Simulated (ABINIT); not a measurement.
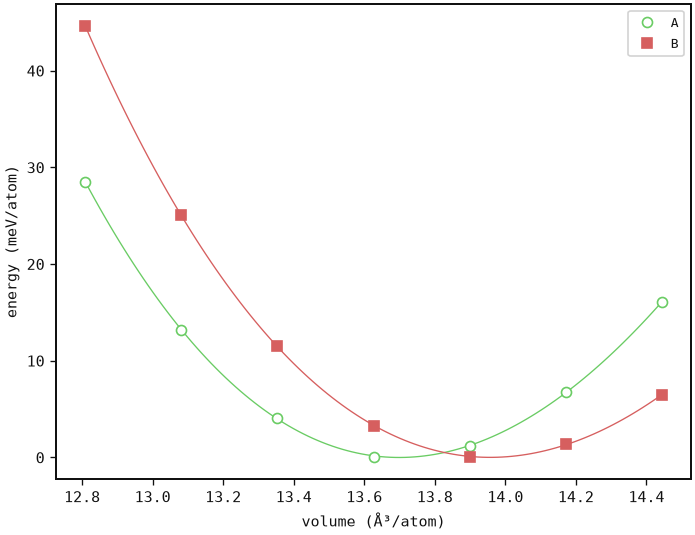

The figure compares two calculations of the energy against volume, each curve from its own zero. The first is for BAs, space group F-43m (No. 216).

The cell holds 2 atoms.

Computed with ABINIT 10.8.3: plane-wave DFT, no spin polarisation; energies at scaled volumes of the given cell, shape and fractions fixed, counted from the fit's minimum, third-order Birch-Murnaghan fit. Level: B3LYP.

k mesh 6×6×6; occupations Fermi–Dirac; smearing width 0.05 eV; potentials SG15 NC PBE v1.2; wave cutoff 489.8 eV.

In the second, the level changes from B3LYP to HSE06. The second calculation uses occupations fixed.

Question: Which of A and B is the second calculation, and what did the change do?

Answer: A. The equilibrium volume falls from 13.96 to 13.70 Å³/atom (−1.9 %) and the bulk modulus rises from 130 to 140 GPa (+7.7 %).

For B3LYP, limits of the calculation: coarse exchange mesh; pressures at fixed basis lie under the slope of the energies.

For HSE06, limits of the calculation: coarse exchange mesh; libxc hse convention; pressures at fixed basis lie under the slope of the energies.

V0 and the bulk modulus come from third-order Birch–Murnaghan fits.

Wall times with 2 atoms in the input: HSE06 equation of state, 5.9 min; B3LYP equation of state, 7 min. They ran on 4 MPI ranks of Arm Neoverse V2. Launch command: `mpirun --bind-to none -np 4 abinit run.abi > log 2>&1`. The times give a sense of scale, and aren't a controlled comparison. The hosts were shared, so the times are rough.
